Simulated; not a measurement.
**InP: geometry relaxation (part 1 of 3)**

- system: InP (slab, 18 atoms in the cell)
- method: DFT PBEsol, scalar-relativistic, plane waves, PAW, no spin polarisation

The structure derives from an entry of the Crystallography Open Database. It belongs to a series of runs on one base structure; here: (2 1 0) slab, atoms relaxed. Figures and captions count atoms from 1; the log counts them from 0 in places.

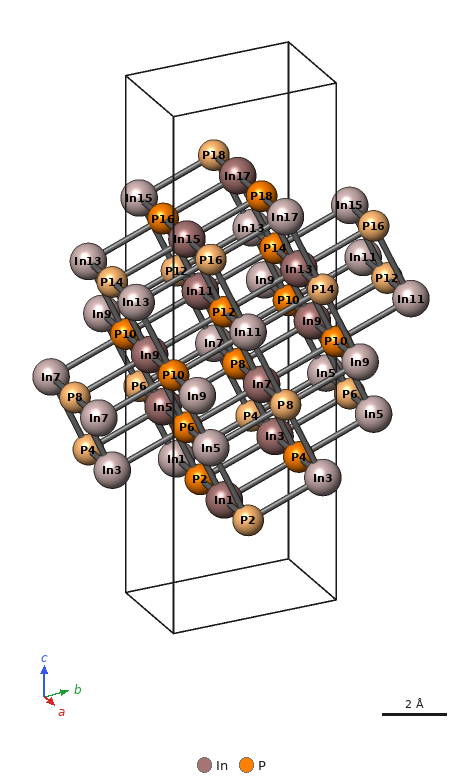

Figure 1. The starting structure (ball-and-stick view of the cell of the calculation, with the vacuum cut short, seen slightly off an axis; neighbours outside the cell are drawn fainter; atoms are numbered from 1 in the order of the input). An atom can appear more than once, as a periodic image.

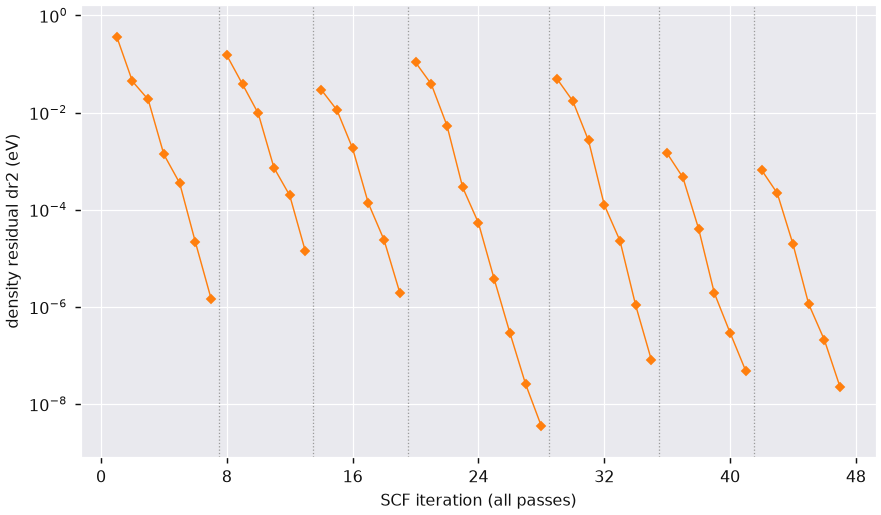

Figure 2. Convergence of the self-consistent field: density residual dr2 against the SCF iteration. The dotted lines part the SCF passes of the relaxation: geometry steps, rejected trials and re-solves on a re-selected basis. The 7 passes take 6 to 9 iterations each, 47 in all.

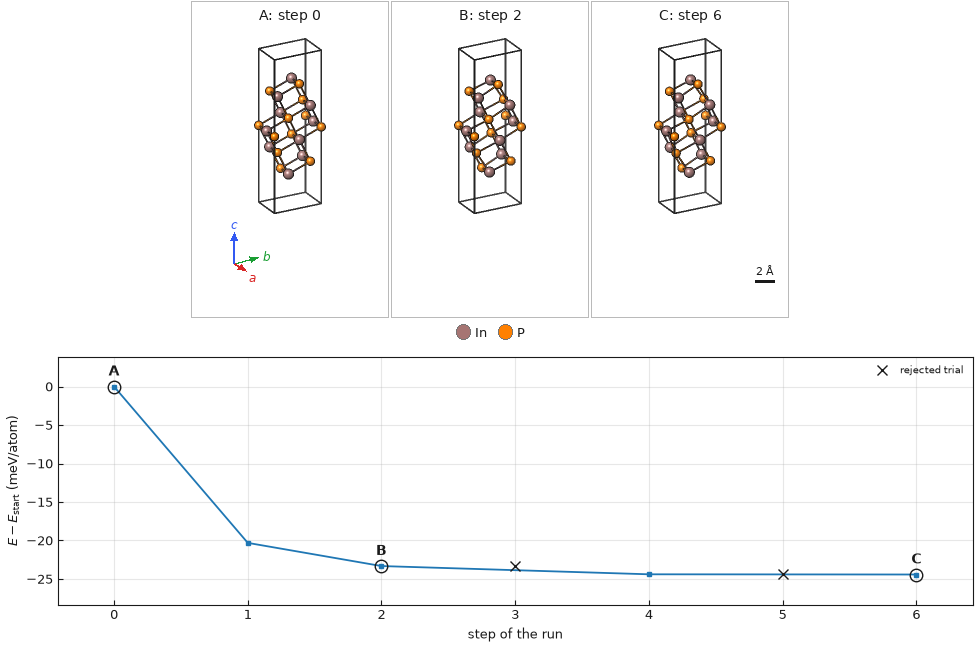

Figure 3. Frames of the relaxation (ball-and-stick view of the cell of the calculation, with the vacuum cut short, seen slightly off an axis) above the curves, on which the letters mark them (the first geometry is step 0 here and step 1 in the log).

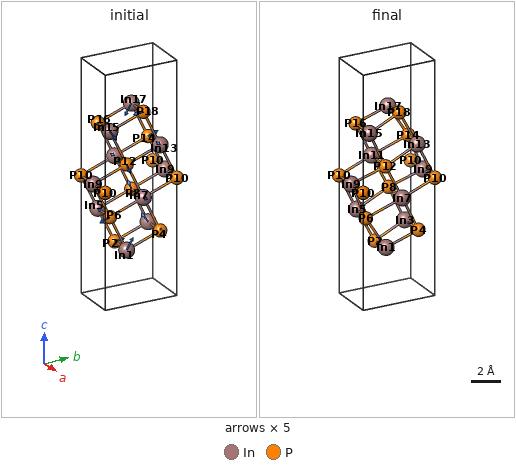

Figure 4. Before (left) and after (right) the relaxation, at one scale (ball-and-stick view of the cell of the calculation, with the vacuum cut short, seen slightly off an axis). The blue arrows give the displacements, magnified 5 times. The largest moves, 0.21 Å, are those of In1 and In17. Largest moves by element: In 0.21 Å, P 0.17 Å. The lattice vectors keep their values. Among the contacts that change: In11–P14 2.730 → 2.949 Å, In15–P18 2.730 → 2.554 Å, In3–P6 2.730 → 2.591 Å, In1–P4 2.730 → 2.599 Å. Among the angles that change: In1–P6–In3 90.0° → 101.3°, In1–P6–In9 180.0° → 168.9°, P4–In1–P6 90.0° → 99.4°. Over 6 geometry steps the energy falls by 24.4 meV per atom. Largest force component: 0.5 eV/Å at the start, 0.0024 eV/Å at the end. The line search rejected the trial steps at points 3, 5 (counted from 0) and went back. (Atoms are counted from 1 in the order of the input.)

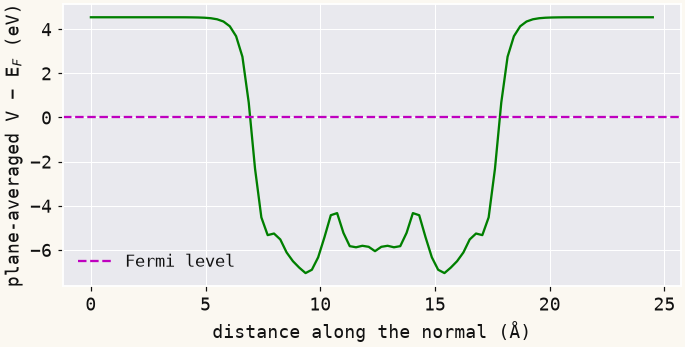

Figure 5. Plane average of the electrostatic potential energy of an electron across the cell, from the Fermi level. The vacuum level lies 4.54 eV above the Fermi level.

These pictures come from the run below.

Input file:
```yaml
crystal:
  lattice:
    - [5.4591339269, 0.0, 0.0]
    - [-2.7295669635, 6.1034972794, 0.0]
    - [0.0, 0.0, 24.7655956471]
  atoms:
    - { symbol: In, position: [0.7, 0.4, 0.3028394757] }
    - { symbol: P, position: [0.2, 0.4, 0.3028394757] }
    - { symbol: In, position: [0.4, 0.8, 0.3521296067] }
    - { symbol: P, position: [0.9, 0.8, 0.3521296067] }
    - { symbol: In, position: [0.1, 0.2, 0.4014197378] }
    - { symbol: P, position: [0.6, 0.2, 0.4014197378] }
    - { symbol: In, position: [0.8, 0.6, 0.4507098689] }
    - { symbol: P, position: [0.3, 0.6, 0.4507098689] }
    - { symbol: In, position: [0.5, 0.0, 0.5] }
    - { symbol: P, position: [0.0, 0.0, 0.5] }
    - { symbol: In, position: [0.2, 0.4, 0.5492901311] }
    - { symbol: P, position: [0.7, 0.4, 0.5492901311] }
    - { symbol: In, position: [0.9, 0.8, 0.5985802622] }
    - { symbol: P, position: [0.4, 0.8, 0.5985802622] }
    - { symbol: In, position: [0.6, 0.2, 0.6478703933] }
    - { symbol: P, position: [0.1, 0.2, 0.6478703933] }
    - { symbol: In, position: [0.3, 0.6, 0.6971605243] }
    - { symbol: P, position: [0.8, 0.6, 0.6971605243] }
basis:
  ecutwfc: 420
kpoints:
  mp_grid: { grid: [7, 6, 1] }
hamiltonian:
  xc: pbesol
scf:
  occupations: { method: gaussian, width: 0.1 }
output:
  forces: true
  eigenvalues: true
relax:
  adjacent_minimum: "off"
  f_tol: 0.02
  max_steps: 60
efield:
  axis: 3
  dipole_correction: true
  ramp_width: 0.04
```

Run as:
```bash
dft run input.yaml --threads 2 --pin off --max-ram 5120MiB --backend cpu --events-out ev --progress --plain --runs-dir out
```

The program's output:
```
Warning: crystal.symmetry: narrowed to the stabiliser of the k-point mesh — unitary ops 2 → 1; excluded 1 operation that carries a point of the 7×6×1 mesh (shift [0, 0, 0]) off the mesh (the run samples exactly the mesh kpoints.mp_grid names, as under crystal.symmetry.detect: false, and its converged state has the mesh's symmetry, not the crystal's; ε∞, the Born charges and the force constants of a linear response (`dielectric:` by the response, `phonons.method: dfpt`) are averaged over those of the crystal's operations that the state keeps within a tolerance, where `mesh_tensors`, `unaveraged_element` or `gamma_mean_max_change_ev_ang2` stands beside them; a row that `dielectric.field_direction` solves alone is averaged likewise, with nothing beside; a Γ-centred mesh of equal divisions is mapped onto itself by every operation and keeps the whole group, as does a half-shifted one under kpoints.further_shifts: images)
Engine: dft, aarch64-unknown-linux-gnu
Pseudopotentials: kind: paw
Pseudopotential: In, paw, valence charge 13, recommended cutoff 420 eV (normal), In.paw
Pseudopotential: P, paw, valence charge 5, recommended cutoff 420 eV (normal), P.paw
Functional definition: PBEsol
  exchange = pbesol_x
  correlation = pbesol_c
Crystal: 18 atoms, lattice volume = 825.185 Å³
Basis set: ecut = 420 eV, 16107 PW (Γ), exchange–correlation on 80×90×360 points (8 copies of the dense FFT grid, shifted against one another)
Bands: 99, of which v1, the nominal top of the filled ones, is band 81 counted from 1 (80 counted from 0)
Symmetry: 1 space group operations
k-points: 22 of 42 (time reversal used)
Non-local potential: In, projectors of the file, l = 0: 2, l = 1: 2, l = 2: 2, l = 3: 2
Non-local potential: P, projectors of the file, l = 0: 2, l = 1: 2, l = 2: 2
PAW form: soft (Blöchl's): semilocal exchange-correlation on the pseudo side does not see the compensation charge
PAW frozen core: In, regenerated for the run's functional, and the local potential with it (the file was generated under x = pbe(κ = 0.804, μ = 0.2195149727645171), c = pbe(β = 0.06672455060314922))
PAW frozen core: P, regenerated for the run's functional, and the local potential with it (the file was generated under x = pbe(κ = 0.804, μ = 0.2195149727645171), c = pbe(β = 0.06672455060314922))
PAW one-centre angular grid: In, 590 points (default); XC on 64 Gauss nodes
PAW one-centre angular grid: P, 110 points (default); XC on 64 Gauss nodes
Initial density: superposition of atomic densities (neutral atoms: chi_scale 0, normalization atom), corrected by the library's trained network
Initial wavefunctions: pseudopotential atomic-orbital guess
Functional: x = pbesol(κ = 0.804, μ = 0.12345679012345678), c = pbesol(β = 0.046)
SCF iter   1: F=—  HF=-56386.610458 eV  |F-HF|=—  |Δ(HF+E_count)|=         —  Δρ=4.27e-3  dr2=3.67e-1  ethr=1.77e-3  p=0.000 e·Å  D=2.36e-14 V/Å  ΔV_dip=-0.00 eV  dr2_dipole=1.35e-6  V_vac-E_F(+/−)=4.67/4.67 eV  ⟨swp⟩=10.6  Hψ=10661  notcnv=0  defer=36
efield: sawtooth ramp at fractional position 0.9800 (placed from the atoms, in the widest stretch of the axis that holds none; the zero of the levels goes with the place), width 0.0400; the density the first Hamiltonian is built on has a dipole p = 0.000 e·Å; the dipole correction subtracts the counter field D = 2.36e-14 V/Å, which shifts the + side's vacuum level by -0.00 eV against the − side's; the planar-averaged density in the ramp window peaks in size at 3.3e-6 e/Å³
preconditioner: auto → LDOS  [metal: Δε(μ)=0.019 eV  Ē_g=12.665 eV  σ=0.100 eV  W_gap=0.11  n_scr=132 (ndim 8)  ℏωp=16.5 eV  f_vac=0.491  D(μ)=10.39/eV (n_scr^D=56)  β→1.0]
SCF iter   2: F=—  HF=-56386.533331 eV  |F-HF|=—  |Δ(HF+E_count)|=   7.71e-2  Δρ=2.05e-3  dr2=4.40e-2  ethr=2.27e-4  p=-0.000 e·Å  D=-6.69e-6 V/Å  ΔV_dip=0.00 eV  dr2_dipole=8.79e-7  V_vac-E_F(+/−)=4.53/4.53 eV  ⟨swp⟩=2.4  Hψ=4435  notcnv=0  defer=215
SCF iter   3: F=—  HF=-56386.528617 eV  |F-HF|=—  |Δ(HF+E_count)|=   4.71e-3  Δρ=1.08e-3  dr2=1.86e-2  ethr=2.72e-5  p=-0.000 e·Å  D=-4.05e-6 V/Å  ΔV_dip=0.00 eV  dr2_dipole=6.09e-8  V_vac-E_F(+/−)=4.53/4.53 eV  ⟨swp⟩=2.0  Hψ=3744  notcnv=0  defer=215
SCF iter   4: F=—  HF=-56386.524618 eV  |F-HF|=—  |Δ(HF+E_count)|=   4.00e-3  Δρ=2.16e-4  dr2=1.37e-3  ethr=1.15e-5  p=-0.000 e·Å  D=-1.10e-6 V/Å  ΔV_dip=0.00 eV  dr2_dipole=8.78e-9  V_vac-E_F(+/−)=4.51/4.51 eV  ⟨swp⟩=2.0  Hψ=3744  notcnv=0  defer=215
SCF iter   5: F=—  HF=-56386.524334 eV  |F-HF|=—  |Δ(HF+E_count)|=   2.84e-4  Δρ=1.11e-4  dr2=3.55e-4  ethr=8.43e-7  p=-0.000 e·Å  D=-3.24e-7 V/Å  ΔV_dip=0.00 eV  dr2_dipole=1.30e-9  V_vac-E_F(+/−)=4.51/4.51 eV  ⟨swp⟩=2.6  Hψ=3831  notcnv=0  defer=197
SCF iter   6: F=—  HF=-56386.524282 eV  |F-HF|=—  |Δ(HF+E_count)|=   5.22e-5  Δρ=3.17e-5  dr2=2.17e-5  ethr=2.19e-7  p=-0.000 e·Å  D=-6.06e-10 V/Å  ΔV_dip=0.00 eV  dr2_dipole=4.95e-13  V_vac-E_F(+/−)=4.51/4.51 eV  ⟨swp⟩=2.8  Hψ=4110  notcnv=0  defer=186
SCF iter   7: F=-56386.524287 eV  HF=-56386.524287 eV  |F-HF|=3.72e-7  |Δ(HF+E_count)|=   4.96e-6  Δρ=1.09e-5  dr2=1.48e-6  ethr=6.17e-9  p=0.000 e·Å  D=4.81e-8 V/Å  ΔV_dip=-0.00 eV  dr2_dipole=5.79e-12  V_vac-E_F(+/−)=4.51/4.51 eV  ⟨swp⟩=16.8  Hψ=12717  notcnv=0
SCF 1 converged in 7 iterations: F = -56386.524287 eV  dr2 = 1.48e-6
  greatest PAW one-centre occupation: 0.983 electrons in one spin orbital (limit 2), on the In atom at site 16 (counted from 0), in its partial waves of l = 2
relax step   1: F+E_penalty+E_count = -56386.52428711 eV  Δ(F+E_penalty+E_count) = +0.000e0 eV  max|allowed force component| = 5.028e-1 eV/Å  Δτ_max = 0.0000 Å  (7 SCF iters, dr2 threshold 1.00e-5 eV, accepted)
Initial density: handed on by an earlier stage of this run
Initial wavefunctions: those handed on with the density
iter 1 solved again at ethr=9.20e-5 eV; its pass at ethr=3.10e-3 eV (dr2=1.49e-1 eV) is discarded
SCF iter   1: F=—  HF=-56386.932669 eV  |F-HF|=—  |Δ(HF+E_count)|=         —  Δρ=4.69e-3  dr2=1.51e-1  ethr=9.20e-5  p=0.000 e·Å  D=4.81e-8 V/Å  ΔV_dip=-0.00 eV  dr2_dipole=7.11e-12  V_vac-E_F(+/−)=4.54/4.54 eV  ⟨swp⟩=1.3  Hψ=8519  notcnv=0  defer=222
efield: sawtooth ramp at fractional position 0.9800 (handed on by an earlier solve), width 0.0400; the density the first Hamiltonian is built on has a dipole p = 0.000 e·Å; the dipole correction subtracts the counter field D = 4.81e-8 V/Å, which shifts the + side's vacuum level by -0.00 eV against the − side's; the planar-averaged density in the ramp window peaks in size at 1.3e-7 e/Å³
preconditioner: auto → LDOS  [metal: Δε(μ)=0.008 eV  Ē_g=12.770 eV  σ=0.100 eV  W_gap=0.05  n_scr=132 (ndim 8)  ℏωp=16.5 eV  f_vac=0.500  D(μ)=11.14/eV (n_scr^D=58)  β→1.0]
SCF iter   2: F=—  HF=-56386.899330 eV  |F-HF|=—  |Δ(HF+E_count)|=   3.33e-2  Δρ=1.83e-3  dr2=3.83e-2  ethr=9.20e-5  p=0.000 e·Å  D=5.36e-7 V/Å  ΔV_dip=-0.00 eV  dr2_dipole=1.99e-10  V_vac-E_F(+/−)=4.50/4.50 eV  ⟨swp⟩=2.1  Hψ=3900  notcnv=0  defer=222
SCF iter   3: F=—  HF=-56386.892392 eV  |F-HF|=—  |Δ(HF+E_count)|=   6.94e-3  Δρ=7.51e-4  dr2=9.58e-3  ethr=2.36e-5  p=0.000 e·Å  D=4.95e-8 V/Å  ΔV_dip=-0.00 eV  dr2_dipole=1.07e-12  V_vac-E_F(+/−)=4.54/4.54 eV  ⟨swp⟩=2.7  Hψ=3852  notcnv=0  defer=222
SCF iter   4: F=—  HF=-56386.890001 eV  |F-HF|=—  |Δ(HF+E_count)|=   2.39e-3  Δρ=2.04e-4  dr2=7.30e-4  ethr=5.91e-6  p=0.000 e·Å  D=3.39e-8 V/Å  ΔV_dip=-0.00 eV  dr2_dipole=9.01e-13  V_vac-E_F(+/−)=4.53/4.53 eV  ⟨swp⟩=2.0  Hψ=3938  notcnv=0  defer=224
SCF iter   5: F=—  HF=-56386.889881 eV  |F-HF|=—  |Δ(HF+E_count)|=   1.20e-4  Δρ=8.60e-5  dr2=1.97e-4  ethr=4.51e-7  p=-0.000 e·Å  D=-3.88e-8 V/Å  ΔV_dip=0.00 eV  dr2_dipole=9.05e-14  V_vac-E_F(+/−)=4.52/4.52 eV  ⟨swp⟩=3.0  Hψ=4613  notcnv=0  defer=226
SCF iter   6: F=-56386.889845 eV  HF=-56386.889855 eV  |F-HF|=9.61e-6  |Δ(HF+E_count)|=   2.62e-5  Δρ=2.46e-5  dr2=1.38e-5  ethr=9.75e-9  p=-0.000 e·Å  D=-3.36e-8 V/Å  ΔV_dip=0.00 eV  dr2_dipole=2.35e-13  V_vac-E_F(+/−)=4.52/4.52 eV  ⟨swp⟩=15.3  Hψ=13536  notcnv=0
SCF 2 converged in 6 iterations: F = -56386.889845 eV  dr2 = 1.38e-5
  greatest PAW one-centre occupation: 0.982 electrons in one spin orbital (limit 2), on the In atom at site 16 (counted from 0), in its partial waves of l = 2
relax step   2: F+E_penalty+E_count = -56386.88984542 eV  Δ(F+E_penalty+E_count) = -3.656e-1 eV  max|allowed force component| = 2.946e-1 eV/Å  Δτ_max = 0.1948 Å  (6 SCF iters, dr2 threshold 1.58e-5 eV, accepted)
```

Time and hardware: the PBEsol relaxation behind this (18 atoms in its input) took 18 min of wall time on 2 threads of Arm Neoverse V1, with a peak memory of 2.1 GiB. The host was shared, and the program was a development build.
